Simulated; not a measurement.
# TiNH₂ (doublet): one geometry, many settings at a displaced geometry (v1)

What do other methods and options give for TiNH₂ (doublet) at this geometry, and how long do they take?

Program: an electronic-structure code, Gaussian basis. Level of theory: the settings change from run to run. These are calculated values, not measurements.

24 further runs of the same task are left out: 7 for a known fault of the program, 5 that didn't finish, 12 set aside as unsound or not needed.

## 1. What is computed

The geometry is a PBE0/def2-TZVP stationary point (not a proven minimum) with its atoms shifted at random (size 0.040 Å).

4 atoms, charge 0, spin multiplicity 2.

Atoms are counted from 1 here; the program's logs count them from 0.

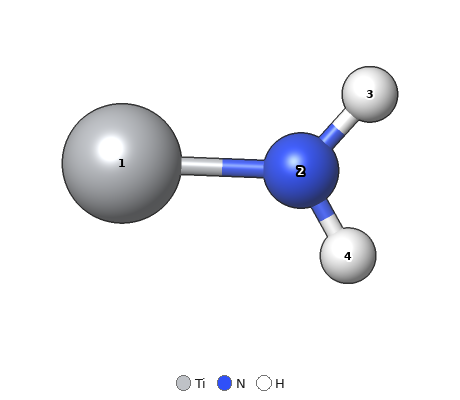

The structure; titanium light grey, nitrogen blue, hydrogen white; atoms are numbered from 1 in the order of the file.

Geometry (Å):

```xyz
4
charge 0, multiplicity 2
Ti    0.00032    0.00323    0.49229
N    -0.00052   -0.00637   -1.39370
H     0.04745    0.82182   -2.09276
H    -0.05533   -0.88654   -1.91895
```

## 2. MP2 on UHF/6-31G

Contents of in.yaml:

```yaml
crystal:
  periodic: [false, false, false]
  atoms:
    - {symbol: Ti, position_ang: [0.000317, 0.003226, 0.492295]}
    - {symbol: N, position_ang: [-0.000516, -0.006367, -1.393700]}
    - {symbol: H, position_ang: [0.047448, 0.821819, -2.092760]}
    - {symbol: H, position_ang: [-0.055329, -0.886540, -1.918954]}
basis:
  gaussian: {orbitals: 6-31G}
magnetization: {spin_polarized: true, initial_magnetization: 1}
correlation: {method: mp2, electrons: all}
accuracy: high
output: {forces: true}
```

Command:

```console
$ dft run in.yaml --threads 1 --pin off --events-out ev --progress --plain --max-ram 2393MiB
```

What it wrote (excerpt; [...] marks lines left out):

```text
Functional definition: HF
  name "HF"
  cite "Fock, Z. Phys. 61, 126 (1930) doi:10.1007/BF01340294"
  parent pbe
[...]
1011 factors; integrals over basis functions are off by at most 3.6e-9 eV
[...]
mean field -24597.12065810 eV, -903.9275116579 hartree, gradient 6.9e-8 eV, S^2 1.746238; 13 other end points of the search recorded, 0 dependent functions left out
reference -24597.12065810 eV, -903.9275116579 hartree; 16, 15 occupied and 26, 27 virtual orbitals, 1011 factors
second order -7.26418258 eV of doubles, -0.00000000 eV of singles
[...]
Total energy: -24604.38484068 eV, -904.1944654438 hartree
Atom 0 at     0.000317     0.003226     0.492295 Å, force     0.007026     0.081536     2.116507 eV/Å
Atom 1 at    -0.000516    -0.006367    -1.393700 Å, force     0.084241     1.572610    -3.152145 eV/Å
Atom 2 at     0.047448     0.821819    -2.092760 Å, force    -0.102322    -1.801390     1.303562 eV/Å
Atom 3 at    -0.055329    -0.886540    -1.918954 Å, force     0.011055     0.147244    -0.267925 eV/Å
Dipole moment:    -0.001631    -0.010494    -0.135380 e Å
```

Run time: 8 s. Hardware: 1 thread of Arm Neoverse V2, shared host.

From the report: ⟨S²⟩ of the determinant 1.746 (pure doublet: 0.75). The determinant is far from a pure spin state, so its energy mixes those of several spin states (harmless only where they are near-degenerate, as at dissociation).

## 3. MP2 on UHF/STO-3G

Edit in.yaml of step 2 so:

```diff
@@ -8,6 +8,5 @@
 basis:
-  gaussian: {orbitals: 6-31G}
+  gaussian: {orbitals: STO-3G}
 magnetization: {spin_polarized: true, initial_magnetization: 1}
 correlation: {method: mp2, electrons: all}
-accuracy: high
-output: {forces: true}
+scf: {lower_state_search: off}
```

Launched as before.

What it wrote (excerpt; [...] marks lines left out):

```text
Functional definition: HF
  name "HF"
  cite "Fock, Z. Phys. 61, 126 (1930) doi:10.1007/BF01340294"
  parent pbe
[...]
333 factors; integrals over basis functions are off by at most 1.9e-4 eV
[...]
mean field -24342.59673589 eV, -894.5739300394 hartree, gradient 9.7e-6 eV, S^2 1.129046; 0 other end points of the search recorded, 0 dependent functions left out
reference -24342.59673589 eV, -894.5739300394 hartree; 16, 15 occupied and 9, 10 virtual orbitals, 333 factors
second order -3.52345817 eV of doubles, -0.00000000 eV of singles
Total energy: -24346.12019406 eV, -894.7034147389 hartree
Checks for a lower state left out: stability, starts, cluster_reference, orbital_swaps, neighbouring_geometries, increment
```

It took 0.6 s on 1 thread of Arm Neoverse V2, shared host.

From the report: ⟨S²⟩ of the determinant 1.129 (pure doublet: 0.75).

## 4. BCCD on UHF/STO-3G

Edit in.yaml of step 3 so:

```diff
@@ -10,3 +10,2 @@
 magnetization: {spin_polarized: true, initial_magnetization: 1}
-correlation: {method: mp2, electrons: all}
-scf: {lower_state_search: off}
+correlation: {method: bccd, electrons: all}
```

Same command.

What it wrote (excerpt; [...] marks lines left out):

```text
Functional definition: HF
  name "HF"
  cite "Fock, Z. Phys. 61, 126 (1930) doi:10.1007/BF01340294"
  parent pbe
[...]
333 factors; integrals over basis functions are off by at most 1.9e-4 eV
[...]
mean field -24342.59673590 eV, -894.5739300395 hartree, gradient 2.4e-10 eV, S^2 1.129045; 36 other end points of the search recorded, 0 dependent functions left out
determinant -24342.59673590 eV, -894.5739300395 hartree, with singles and doubles -24347.27387492 eV, -894.7458117283 hartree
determinant -24342.59649939 eV, -894.5739213481 hartree, with singles and doubles -24347.27485996 eV, -894.7458479280 hartree
determinant -24342.59190346 eV, -894.5737524507 hartree, with singles and doubles -24347.29715781 eV, -894.7466673589 hartree
determinant -24342.59180598 eV, -894.5737488685 hartree, with singles and doubles -24347.29667533 eV, -894.7466496279 hartree
[...]
determinant -24342.50182639 eV, -894.5704421793 hartree, with singles and doubles -24347.39690641 eV, -894.7503330524 hartree
determinant -24342.50099329 eV, -894.5704115635 hartree, with singles and doubles -24347.39262438 eV, -894.7501756907 hartree
determinant -24342.35548630 eV, -894.5650642805 hartree, with singles and doubles -24347.16556619 eV, -894.7418314561 hartree
determinant -24342.30744586 eV, -894.5632988267 hartree, with singles and doubles -24347.15925139 eV, -894.7415993914 hartree
determinant -24342.15645996 eV, -894.5577501972 hartree, with singles and doubles -24346.91829356 eV, -894.7327443544 hartree
[...]
reference -24342.50182853 eV, -894.5704422579 hartree; 16, 15 occupied and 9, 10 virtual orbitals, 333 factors
second order -3.79405340 eV of doubles, -0.00000000 eV of singles
cycle   1  -4.33406810 eV  change   -5.4e-1 eV  update   1.0e-1
[...]
cycle  16  -4.86966129 eV  change    1.1e-5 eV  update   2.7e-5
Total energy: -24347.37148982 eV, -894.7493990096 hartree
```

It took 29 s on 1 thread of Arm Neoverse V2, shared host.

From the report: ⟨S²⟩ of the determinant 0.903 (pure doublet: 0.75); correlation -4.8697 eV; largest double amplitude 0.18.

## 5. MRCISD+Q(relaxed)(11,8)/STO-3G

Edit in.yaml of step 4 so:

```diff
@@ -9,3 +9,5 @@
   gaussian: {orbitals: STO-3G}
-magnetization: {spin_polarized: true, initial_magnetization: 1}
-correlation: {method: bccd, electrons: all}
+magnetization: {spin_polarized: false, initial_magnetization: 1}
+correlation: {method: fic_mrcisd_q_relaxed, electrons: outside_noble_gas, active_space: {window: {electrons: 11, orbitals: 8}}}
+accuracy: high
+scf: {lower_state_search: full}
```

The command is unchanged.

What it wrote (excerpt; [...] marks lines left out):

```text
Functional definition: HF
  name "HF"
  cite "Fock, Z. Phys. 61, 126 (1930) doi:10.1007/BF01340294"
  parent pbe
[...]
499 factors; integrals over basis functions are off by at most 3.5e-9 eV
[...]
mean field -24342.38303868 eV, -894.5660768118 hartree, gradient 1.8e-8 eV, S^2 0.750000; 24 other end points of the search recorded, 0 dependent functions left out
reference -24342.38303868 eV, -894.5660768118 hartree; 16, 15 occupied and 9, 10 virtual orbitals, 499 factors
state -24343.60451045 eV, -894.6109650713 hartree
contracted CI cycle   1: correlation -0.00000000 eV, -0.0000000000 hartree, residual 9.81e0 eV
contracted CI cycle   2: correlation -1.97087229 eV, -0.0724282207 hartree, residual 3.02e0 eV
contracted CI cycle   3: correlation -2.25873173 eV, -0.0830068602 hartree, residual 1.20e0 eV
contracted CI cycle   4: correlation -2.29772344 eV, -0.0844397789 hartree, residual 6.22e-1 eV
[...]
contracted CI cycle  15: correlation -2.45612265 eV, -0.0902608426 hartree, residual 1.83e-4 eV
contracted CI cycle  16: correlation -2.45612265 eV, -0.0902608426 hartree, residual 8.76e-5 eV
contracted CI cycle  17: correlation -2.45612265 eV, -0.0902608426 hartree, residual 3.81e-5 eV
contracted CI cycle  18: correlation -2.45612265 eV, -0.0902608427 hartree, residual 1.93e-5 eV
contracted CI cycle  19: correlation -2.45612265 eV, -0.0902608427 hartree, residual 1.06e-5 eV
contracted CI cycle  20: correlation -2.45612265 eV, -0.0902608427 hartree, residual 5.07e-6 eV
contracted CI cycle  21: correlation -2.45612265 eV, -0.0902608427 hartree, residual 2.14e-6 eV
state -24343.51251764 eV, -894.6075843980 hartree; corrected -24346.15613131 eV, -894.7047354084 hartree
state -24343.54180752 eV, -894.6086607811 hartree; corrected -24346.24013920 eV, -894.7078226415 hartree
WARN: the results are in doubt because another end's mean lies 0.063 eV lower, and its corrected mean 0.085 eV higher
Total energy: -24346.24013920 eV, -894.7078226415 hartree
In doubt: another end's mean lies 0.063 eV lower, and its corrected mean 0.085 eV higher
```

Wall time 17 s (1 thread of Arm Neoverse V2, shared host); peak memory 0.26 GiB.

From the report: 1,568 determinants; active occupations 2.00, 2.00, 2.00, 1.98, 1.97, 1.00, 0.03, 0.02. The program marks this result as in doubt; its last lines say why.

## 6. CCSD/def2-SVP

Edit in.yaml of step 5 so:

```diff
@@ -8,6 +8,7 @@
 basis:
-  gaussian: {orbitals: STO-3G}
+  gaussian: {orbitals: def2-SVP}
 magnetization: {spin_polarized: false, initial_magnetization: 1}
-correlation: {method: fic_mrcisd_q_relaxed, electrons: outside_noble_gas, active_space: {window: {electrons: 11, orbitals: 8}}}
-accuracy: high
+hamiltonian: {xc: {name: PBE0}}
+correlation: {method: ccsd, electrons: valence}
 scf: {lower_state_search: full}
+output: {forces: true}
```

Same command.

What it wrote (excerpt; [...] marks lines left out):

```text
Functional definition: PBE0
  name "PBE0"
  cite "Adamo & Barone, J. Chem. Phys. 110, 6158 (1999) doi:10.1063/1.478522"
  cite "Perdew, Burke & Ernzerhof, Phys. Rev. Lett. 77, 3865 (1996) doi:10.1103/PhysRevLett.77.3865"
  parent pbe
[...]
597 factors; integrals over basis functions are off by at most 1.4e-3 eV
[...]
mean field -24623.91295598 eV, -904.9121104445 hartree, gradient 1.9e-6 eV, S^2 0.750000; 16 other end points of the search recorded, 0 dependent functions left out
[...]
unrestricted determinant -24595.21583890 eV, -903.8575108435 hartree, S^2 1.7479
6 core orbitals not correlated: weight in the atoms' cores, before any rotation towards them, 1.000 or more for the frozen orbitals, at most 0.000 for the correlated occupied ones
reference -24593.70523420 eV, -903.8019971447 hartree; 10, 9 occupied and 39, 40 virtual orbitals, 597 factors
second order -11.48508884 eV of doubles, -0.53968116 eV of singles
cycle   1  -11.56678058 eV  change    4.0e-1 eV  update   1.6e-1
[...]
cycle  40  -12.24346832 eV  change    1.6e-9 eV  update   2.0e-9
WARN: the results are in doubt because among natural orbitals full CI differs from the method by -0.115 eV
[...]
Total energy: -24605.94870252 eV, -904.2519363065 hartree
Atom 0 at     0.000317     0.003226     0.492295 Å, force     0.002808     0.040584    -0.698794 eV/Å
Atom 1 at    -0.000516    -0.006367    -1.393700 Å, force     0.090531     1.611326    -0.997918 eV/Å
Atom 2 at     0.047448     0.821819    -2.092760 Å, force    -0.112758    -1.955977     1.629796 eV/Å
Atom 3 at    -0.055329    -0.886540    -1.918954 Å, force     0.019419     0.304067     0.066916 eV/Å
Dipole moment:    -0.001273    -0.006886    -0.107057 e Å
In doubt: among natural orbitals full CI differs from the method by -0.115 eV
```

Wall time 2.2 min (1 thread of Arm Neoverse V2, shared host); peak memory 0.28 GiB.

From the report: correlation -12.2435 eV; T1 0.039; largest double amplitude 0.13. The orbitals are Kohn-Sham ones, so correlation energy and T1 don't compare with those on Hartree-Fock orbitals. Mind the lines of doubt at the end of the log.

## 7. The runs in one table

 † marks a result that the program doubts.

```
                             level         correlated  functions  energy (eV)     time
                  MP2 on UHF/6-31G                all         42  -24604.3848      8 s
                 MP2 on UHF/STO-3G                all         25  -24346.1202    0.6 s
                BCCD on UHF/STO-3G                all         25  -24347.3715     29 s
  MRCISD+Q(relaxed)(11,8)/STO-3G †  outside noble gas         25  -24346.2401     17 s
CCSD/def2-SVP (on PBE0 orbitals) †            valence         55  -24605.9487  2.2 min
```

## 8. What came out

```
quantity                                        value
    runs                                            5
quickest                     MP2 on UHF/STO-3G, 0.6 s
 slowest  CCSD/def2-SVP (on PBE0 orbitals) †, 2.2 min
```

In words: Total energies in different bases, with other cores or another treatment of relativity can't be set against each other. CCSD/def2-SVP (on PBE0 orbitals) † took 224 times as long as MP2 on UHF/STO-3G; the jobs differ in more than the method.
